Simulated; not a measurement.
# SnH+ (singlet): one geometry, many settings at distance Sn1–H2 = 1.760 Å

What do other methods and options give for SnH+ (singlet) at this geometry, and how long do they take?

Program: an electronic-structure code, Gaussian basis. Level of theory: the settings change from run to run. These are calculated values, not measurements.

17 further runs of the same task are left out: 15 that didn't finish, 2 set aside as unsound or not needed.

### 1 The system

The geometry derives from a PBE0/def2-TZVP stationary point (not a proven minimum). One bond is set to the value named and the two fragments are kept rigid. No spin-orbit coupling is included. Elements past krypton take def2 core potentials.

2 atoms, charge 1, spin multiplicity 1.

Atoms are counted from 1 here; the program's logs count them from 0.

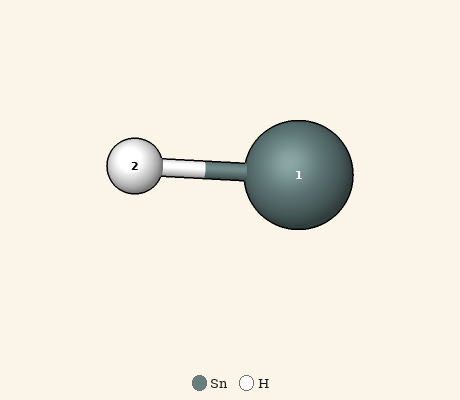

The structure; tin teal, hydrogen white; atoms are numbered from 1 in the order of the file.

### 2 MP2 on RHF/def2-TZVPP

File in.yaml:

```yaml
crystal:
  periodic: [false, false, false]
  atoms:
    - {symbol: Sn, position_ang: [0.000000, 0.000000, 0.000000]}
    - {symbol: H, position_ang: [0.000000, 0.000000, 1.760200]}
basis:
  gaussian: {orbitals: def2-TZVPP}
total_charge: 1
magnetization: {spin_polarized: false}
correlation: {method: mp2, electrons: all}
```

Launch:

```bash
dft run in.yaml --threads 1 --pin off --events-out ev --progress --plain --max-ram 2393MiB
```

The program printed:

```text
Functional definition: HF
  name "HF"
  cite "Fock, Z. Phys. 61, 126 (1930) doi:10.1007/BF01340294"
  parent pbe
  exchange = exact_x
  correlation = 0
553 factors; integrals over basis functions are off by at most 1.3e-3 eV
mean field evaluation 1: about -5813.4393 eV, gradient 1.0e1 eV
mean field evaluation 2: about -5813.4390 eV, gradient 1.0e1 eV
mean field evaluation 4: about -5813.8712 eV, gradient 8.7e-1 eV
mean field evaluation 8: about -5813.8760 eV, gradient 7.6e-4 eV
mean field -5813.87600207 eV, -213.6560022894 hartree, gradient 4.0e-6 eV, S^2 0.000000; 0 other end points of the search recorded, 0 dependent functions left out
reference -5813.87600207 eV, -213.6560022894 hartree; 11, 11 occupied and 53, 53 virtual orbitals, 553 factors
second order -9.34082545 eV of doubles, -0.00000000 eV of singles
Total energy: -5823.21682752 eV, -213.9992712931 hartree
```

Run time: 0.66 s. Hardware: 1 thread of Arm Neoverse V1, shared host.

### 3 CASSCF(4,3)/def2-SVP

File in.yaml:

```yaml
crystal:
  periodic: [false, false, false]
  atoms:
    - {symbol: Sn, position_ang: [0.000000, 0.000000, 0.000000]}
    - {symbol: H, position_ang: [0.000000, 0.000000, 1.760200]}
basis:
  gaussian: {orbitals: def2-SVP}
total_charge: 1
hamiltonian: {pseudopotentials: {relativity: scalar}}
correlation: {active_space: {window: {electrons: 4, orbitals: 3}}}
accuracy: high
output: {forces: true}
```

Same command.

The program printed:

```text
Functional definition: HF
  name "HF"
  cite "Fock, Z. Phys. 61, 126 (1930) doi:10.1007/BF01340294"
  parent pbe
  exchange = exact_x
  correlation = 0
691 factors; integrals over basis functions are off by at most 2.8e-9 eV
mean field evaluation 1: about -5813.3505 eV, gradient 8.2e0 eV
mean field evaluation 2: about -5813.3539 eV, gradient 8.2e0 eV
mean field evaluation 4: about -5813.7152 eV, gradient 4.2e-1 eV
mean field evaluation 8: about -5813.7159 eV, gradient 1.9e-4 eV
mean field -5813.71594870 eV, -213.6501204367 hartree, gradient 2.8e-8 eV, S^2 0.000000; 0 other end points of the search recorded, 0 dependent functions left out
reference -5813.71594870 eV, -213.6501204367 hartree; 11, 11 occupied and 20, 20 virtual orbitals, 691 factors
state -5814.19359066 eV, -213.6676734548 hartree
the calculation of the forces begins
Total energy: -5814.19359066 eV, -213.6676734548 hartree
Relativity: scalar
Atom 0 at     0.000000     0.000000     0.000000 Å, force     0.000000    -0.000000    -0.361308 eV/Å
Atom 1 at     0.000000     0.000000     1.760200 Å, force    -0.000000     0.000000     0.361308 eV/Å
Dipole moment:     0.000000     0.000000     0.043835 e Å
```

Wall time 1.3 s (1 thread of Arm Neoverse V1, shared host).

From the report: 9 determinants; active occupations 2.00, 1.97, 0.04.

### 4 CCSDT(Q)/def2-mTZVP

File in.yaml:

```yaml
crystal:
  periodic: [false, false, false]
  atoms:
    - {symbol: Sn, position_ang: [0.000000, 0.000000, 0.000000]}
    - {symbol: H, position_ang: [0.000000, 0.000000, 1.760200]}
basis:
  gaussian: {orbitals: def2-mTZVP}
total_charge: 1
magnetization: {spin_polarized: true, initial_magnetization: 0}
hamiltonian: {xc: {name: B3LYP}}
correlation: {method: ccsdt_q, electrons: outside_noble_gas}
output: {forces: true}
```

Same command.

The program printed:

```text
Functional definition: B3LYP
  name "B3LYP"
  cite "Stephens, Devlin, Chabalowski & Frisch, J. Phys. Chem. 98, 11623 (1994) doi:10.1021/j100096a001"
  cite "Becke, Phys. Rev. A 38, 3098 (1988) doi:10.1103/PhysRevA.38.3098"
  cite "Lee, Yang & Parr, Phys. Rev. B 37, 785 (1988) doi:10.1103/PhysRevB.37.785"
  cite "Vosko, Wilk & Nusair, Can. J. Phys. 58, 1200 (1980) doi:10.1139/p80-159"
  parameter a0 = 0.2
  parameter ax = 0.72
  parameter ac = 0.81
  exchange = (1 - a0 - ax)*slater_x + ax*b88_x + a0*exact_x
  correlation = (1 - ac)*vwn_rpa_c + ac*lyp_c
780 factors; integrals over basis functions are off by at most 2.4e-7 eV
mean field evaluation 1: about -5840.3399 eV, gradient 1.0e1 eV
mean field evaluation 2: about -5840.3534 eV, gradient 1.0e1 eV
mean field evaluation 4: about -5841.2729 eV, gradient 7.1e-1 eV
mean field evaluation 8: about -5841.2765 eV, gradient 3.6e-3 eV
mean field -5841.27648827 eV, -214.6629515845 hartree, gradient 3.7e-7 eV, S^2 0.000000; 0 other end points of the search recorded, 0 dependent functions left out
9 core orbitals not correlated: weight in the atoms' cores, before any rotation towards them, 0.999 or more for the frozen orbitals, at most 0.000 for the correlated occupied ones
reference -5813.48278663 eV, -213.6415518886 hartree; 2, 2 occupied and 28, 28 virtual orbitals, 780 factors
second order -1.27567261 eV of doubles, -0.12742546 eV of singles
cycle   1  -1.70041240 eV  change   -3.0e-1 eV  update   5.7e-2
cycle   2  -1.89335816 eV  change   -1.9e-1 eV  update   2.6e-2
cycle   3  -1.89823214 eV  change   -4.9e-3 eV  update   4.7e-3
cycle   4  -1.89978544 eV  change   -1.6e-3 eV  update   1.4e-3
cycle   5  -1.89955227 eV  change    2.3e-4 eV  update   3.2e-4
cycle   6  -1.89940251 eV  change    1.5e-4 eV  update   8.0e-5
cycle   7  -1.89943069 eV  change   -2.8e-5 eV  update   2.6e-5
cycle   8  -1.89943506 eV  change   -4.4e-6 eV  update   1.0e-5
cycle   9  -1.89942889 eV  change    6.2e-6 eV  update   3.2e-6
cycle  10  -1.89942964 eV  change   -7.5e-7 eV  update   9.6e-7
cycle  11  -1.89942947 eV  change    1.7e-7 eV  update   2.4e-7
perturbative correction -0.00066060 eV, -0.0000242767 hartree
the calculation of the forces begins
mean field evaluation 16: about -5813.4621 eV, gradient 8.1e0 eV
Total energy: -5815.38287671 eV, -213.7113789108 hartree
Atom 0 at     0.000000     0.000000     0.000000 Å, force     0.000000    -0.000000    -0.309444 eV/Å
Atom 1 at     0.000000     0.000000     1.760200 Å, force    -0.000000     0.000000     0.309444 eV/Å
Dipole moment:    -0.000000     0.000000     0.026533 e Å
```

Run time: 11 s. Hardware: 1 thread of Arm Neoverse V1, shared host; peak memory 0.26 GiB.

From the report: ⟨S²⟩ of the determinant 0.000 (pure singlet: 0.00); correlation -1.9001 eV; T1 0.022; largest double amplitude 0.08. The orbitals are Kohn-Sham ones, so correlation energy and T1 don't compare with those on Hartree-Fock orbitals.

### 5 HF/def2-mTZVP

in.yaml: that of step 4 with these lines changed.

```diff
@@ -9,4 +9,3 @@
 magnetization: {spin_polarized: true, initial_magnetization: 0}
-hamiltonian: {xc: {name: B3LYP}}
-correlation: {method: ccsdt_q, electrons: outside_noble_gas}
-output: {forces: true}
+hamiltonian: {xc: hf}
+output: {orbitals: {seedname: orbitals}}
```

Same command.

The program printed:

```text
Functional definition: HF
  name "HF"
  cite "Fock, Z. Phys. 61, 126 (1930) doi:10.1007/BF01340294"
  parent pbe
  exchange = exact_x
  correlation = 0
467 factors; integrals over basis functions are off by at most 2.6e-4 eV
mean field evaluation 1: about -5813.3337 eV, gradient 6.3e0 eV
mean field evaluation 2: about -5813.3552 eV, gradient 6.3e0 eV
mean field evaluation 4: about -5813.7529 eV, gradient 4.6e-1 eV
mean field evaluation 8: about -5813.7553 eV, gradient 4.1e-4 eV
mean field evaluation 16: about -5813.6712 eV, gradient 7.2e-1 eV
mean field evaluation 32: about -5812.8112 eV, gradient 4.3e0 eV
mean field -5813.75529750 eV, -213.6515664783 hartree, gradient 1.4e-5 eV, S^2 0.000000; 0 other end points of the search recorded, 0 dependent functions left out
reference -5813.75529750 eV, -213.6515664783 hartree; 11, 11 occupied and 28, 28 virtual orbitals, 467 factors
Total energy: -5813.75529750 eV, -213.6515664783 hartree
```

Wall time 0.54 s (1 thread of Arm Neoverse V1, shared host).

From the report: ⟨S²⟩ of the determinant 0.000 (pure singlet: 0.00).

### 6 CCSDT(Q)/B on RHF/def2-TZVPP

File in.yaml:

```yaml
crystal:
  periodic: [false, false, false]
  atoms:
    - {symbol: Sn, position_ang: [0.000000, 0.000000, 0.000000]}
    - {symbol: H, position_ang: [0.000000, 0.000000, 1.760200]}
basis:
  gaussian: {orbitals: def2-TZVPP, point_charges: [{charge: 0.50, position_ang: [4.652, 0.541, 0.296]}]}
total_charge: 1
magnetization: {spin_polarized: false}
correlation: {method: ccsdt_q_b, electrons: outside_noble_gas, diis_vectors: 1}
accuracy: high
```

The command is unchanged.

The program printed:

```text
Functional definition: HF
  name "HF"
  cite "Fock, Z. Phys. 61, 126 (1930) doi:10.1007/BF01340294"
  parent pbe
  exchange = exact_x
  correlation = 0
1081 factors; integrals over basis functions are off by at most 2.9e-9 eV
mean field evaluation 1: about -5811.8724 eV, gradient 1.1e1 eV
mean field evaluation 2: about -5811.8740 eV, gradient 1.1e1 eV
mean field evaluation 4: about -5812.3101 eV, gradient 8.8e-1 eV
mean field evaluation 8: about -5812.3145 eV, gradient 8.7e-4 eV
mean field evaluation 16: about -5812.3142 eV, gradient 2.1e-1 eV
mean field -5812.31452533 eV, -213.5986190776 hartree, gradient 4.5e-8 eV, S^2 0.000000; 0 other end points of the search recorded, 0 dependent functions left out
9 core orbitals not correlated: weight in the atoms' cores, before any rotation towards them, 0.999 or more for the frozen orbitals, at most 0.000 for the correlated occupied ones
reference -5812.31452533 eV, -213.5986190776 hartree; 2, 2 occupied and 53, 53 virtual orbitals, 1081 factors
second order -1.59840099 eV of doubles, -0.00000000 eV of singles
cycle   1  -1.91482678 eV  change   -3.2e-1 eV  update   5.7e-2
cycle   2  -2.12070024 eV  change   -2.1e-1 eV  update   2.6e-2
cycle   3  -2.12544195 eV  change   -4.7e-3 eV  update   5.1e-3
cycle   4  -2.12649407 eV  change   -1.1e-3 eV  update   1.9e-3
cycle   5  -2.12552556 eV  change    9.7e-4 eV  update   5.6e-4
cycle   6  -2.12531195 eV  change    2.1e-4 eV  update   2.0e-4
cycle   7  -2.12512613 eV  change    1.9e-4 eV  update   9.2e-5
cycle   8  -2.12508933 eV  change    3.7e-5 eV  update   4.7e-5
cycle   9  -2.12507016 eV  change    1.9e-5 eV  update   2.4e-5
cycle  10  -2.12507669 eV  change   -6.5e-6 eV  update   1.3e-5
cycle  11  -2.12507726 eV  change   -5.8e-7 eV  update   6.7e-6
cycle  12  -2.12507982 eV  change   -2.6e-6 eV  update   3.7e-6
cycle  13  -2.12507954 eV  change    2.8e-7 eV  update   2.1e-6
cycle  14  -2.12507992 eV  change   -3.8e-7 eV  update   1.2e-6
cycle  15  -2.12507963 eV  change    3.0e-7 eV  update   6.1e-7
cycle  16  -2.12507967 eV  change   -4.3e-8 eV  update   3.0e-7
cycle  17  -2.12507960 eV  change    7.5e-8 eV  update   1.6e-7
cycle  18  -2.12507966 eV  change   -6.8e-8 eV  update   8.5e-8
cycle  19  -2.12507963 eV  change    3.0e-8 eV  update   5.2e-8
cycle  20  -2.12507964 eV  change   -8.4e-9 eV  update   3.5e-8
cycle  21  -2.12507965 eV  change   -9.2e-9 eV  update   2.4e-8
cycle  22  -2.12507964 eV  change    7.9e-9 eV  update   1.9e-8
cycle  23  -2.12507962 eV  change    2.2e-8 eV  update   2.2e-8
cycle  24  -2.12507961 eV  change    1.4e-8 eV  update   1.2e-8
cycle  25  -2.12507960 eV  change    7.3e-9 eV  update   5.8e-9
cycle  26  -2.12507960 eV  change  -7.4e-10 eV  update   2.8e-9
cycle  27  -2.12507960 eV  change   -1.5e-9 eV  update   1.4e-9
cycle  28  -2.12507960 eV  change   -1.0e-9 eV  update  5.3e-10
cycle  29  -2.12507960 eV  change  -5.3e-10 eV  update  2.8e-10
cycle  30  -2.12507960 eV  change  -2.1e-10 eV  update  1.7e-10
perturbative correction -0.00097818 eV, -0.0000359476 hartree
Total energy: -5814.44058312 eV, -213.6767502602 hartree
```

Wall time 21 s (1 thread of Arm Neoverse V1, shared host); peak memory 0.3 GiB.

From the report: correlation -2.1261 eV; T1 0.011; largest double amplitude 0.08.

### 7 CCSDT(Q)/B on UHF/def2-SVP

File in.yaml:

```yaml
crystal:
  periodic: [false, false, false]
  atoms:
    - {symbol: Sn, position_ang: [0.000000, 0.000000, 0.000000]}
    - {symbol: H, position_ang: [0.000000, 0.000000, 1.760200]}
basis:
  gaussian: {orbitals: def2-SVP, point_charges: [{charge: 0.50, position_ang: [3.460, 0.321, 0.781]}]}
total_charge: 1
magnetization: {spin_polarized: true, initial_magnetization: 0}
correlation: {method: ccsdt_q_b, electrons: valence}
accuracy: high
```

Launched as before.

The program printed:

```text
Functional definition: HF
  name "HF"
  cite "Fock, Z. Phys. 61, 126 (1930) doi:10.1007/BF01340294"
  parent pbe
  exchange = exact_x
  correlation = 0
691 factors; integrals over basis functions are off by at most 2.8e-9 eV
mean field evaluation 1: about -5811.2454 eV, gradient 5.9e0 eV
mean field evaluation 2: about -5811.2622 eV, gradient 5.9e0 eV
mean field evaluation 4: about -5811.6314 eV, gradient 3.0e-1 eV
mean field evaluation 8: about -5811.6324 eV, gradient 2.3e-8 eV
mean field evaluation 16: about -5811.6324 eV, gradient 4.2e-2 eV
mean field evaluation 32: about -5811.6319 eV, gradient 5.9e-2 eV
mean field evaluation 64: about -5809.4877 eV, gradient 5.3e-1 eV
mean field evaluation 96: about -5809.4900 eV, gradient 1.6e-1 eV
mean field -5811.63242136 eV, -213.5735522192 hartree, gradient 3.3e-8 eV, S^2 0.000000; 6 other end points of the search recorded, 0 dependent functions left out
determinant -5811.63242136 eV, -213.5735522192 hartree, with singles and doubles -5814.07827036 eV, -213.6634355118 hartree
determinant -5809.77002588 eV, -213.5051104474 hartree, with singles and doubles -5811.72936654 eV, -213.5771148888 hartree
determinant -5809.49106985 eV, -213.4948590025 hartree, with singles and doubles -5811.47303999 eV, -213.5676950619 hartree
4 core orbitals not correlated: weight in the atoms' cores, before any rotation towards them, 1.000 or more for the frozen orbitals, at most 0.000 for the correlated occupied ones
reference -5811.63242136 eV, -213.5735522192 hartree; 7, 7 occupied and 20, 20 virtual orbitals, 691 factors
second order -1.89111646 eV of doubles, -0.00000000 eV of singles
cycle   1  -2.24934530 eV  change   -3.6e-1 eV  update   6.2e-2
cycle   2  -2.48766617 eV  change   -2.4e-1 eV  update   2.8e-2
cycle   3  -2.50185520 eV  change   -1.4e-2 eV  update   7.5e-3
cycle   4  -2.50312365 eV  change   -1.3e-3 eV  update   2.5e-3
cycle   5  -2.50306662 eV  change    5.7e-5 eV  update   5.4e-4
cycle   6  -2.50281913 eV  change    2.5e-4 eV  update   2.3e-4
cycle   7  -2.50286982 eV  change   -5.1e-5 eV  update   1.4e-4
cycle   8  -2.50292692 eV  change   -5.7e-5 eV  update   6.4e-5
cycle   9  -2.50289282 eV  change    3.4e-5 eV  update   2.2e-5
cycle  10  -2.50289055 eV  change    2.3e-6 eV  update   7.6e-6
cycle  11  -2.50289158 eV  change   -1.0e-6 eV  update   3.5e-6
cycle  12  -2.50289234 eV  change   -7.5e-7 eV  update   1.4e-6
cycle  13  -2.50289195 eV  change    3.9e-7 eV  update   5.4e-7
cycle  14  -2.50289170 eV  change    2.4e-7 eV  update   1.5e-7
cycle  15  -2.50289172 eV  change   -1.7e-8 eV  update   4.1e-8
cycle  16  -2.50289171 eV  change    1.4e-8 eV  update   2.1e-8
cycle  17  -2.50289175 eV  change   -4.8e-8 eV  update   2.1e-8
cycle  18  -2.50289178 eV  change   -2.2e-8 eV  update   1.0e-8
cycle  19  -2.50289178 eV  change   -8.6e-9 eV  update   3.5e-9
cycle  20  -2.50289178 eV  change   9.5e-10 eV  update  9.6e-10
cycle  21  -2.50289178 eV  change   5.9e-10 eV  update  3.0e-10
perturbative correction 0.00031216 eV, 0.0000114715 hartree
Total energy: -5814.13500099 eV, -213.6655203242 hartree
```

It took 25 s on 1 thread of Arm Neoverse V1, shared host; peak memory 0.42 GiB.

From the report: ⟨S²⟩ of the determinant 0.000 (pure singlet: 0.00); correlation -2.5026 eV; T1 0.007; largest double amplitude 0.09.

### 8 The runs in one table

| level | correlated | functions | energy (eV) | time |
| --- | --- | --- | --- | --- |
| MP2 on RHF/def2-TZVPP | all | 64 | -5823.2168 | 0.66 s |
| CASSCF(4,3)/def2-SVP (relativity set) |  | 31 | -5814.1936 | 1.3 s |
| CCSDT(Q)/def2-mTZVP (on B3LYP orbitals) | outside noble gas | 39 | -5815.3829 | 11 s |
| HF/def2-mTZVP |  | 39 | -5813.7553 | 0.54 s |
| CCSDT(Q)/B on RHF/def2-TZVPP (beside a point charge) | outside noble gas | 64 | -5814.4406 | 21 s |
| CCSDT(Q)/B on UHF/def2-SVP (beside a point charge) | valence | 31 | -5814.1350 | 25 s |

### 9 Outcome

| quantity | value |
| --- | --- |
| runs | 6 |
| quickest | HF/def2-mTZVP, 0.54 s |
| slowest | CCSDT(Q)/B on UHF/def2-SVP (beside a point charge), 25 s |

Total energies in different bases, with other cores or another treatment of relativity can't be set against each other. CCSDT(Q)/B on UHF/def2-SVP (beside a point charge) took 45 times as long as HF/def2-mTZVP; the jobs differ in more than the method.
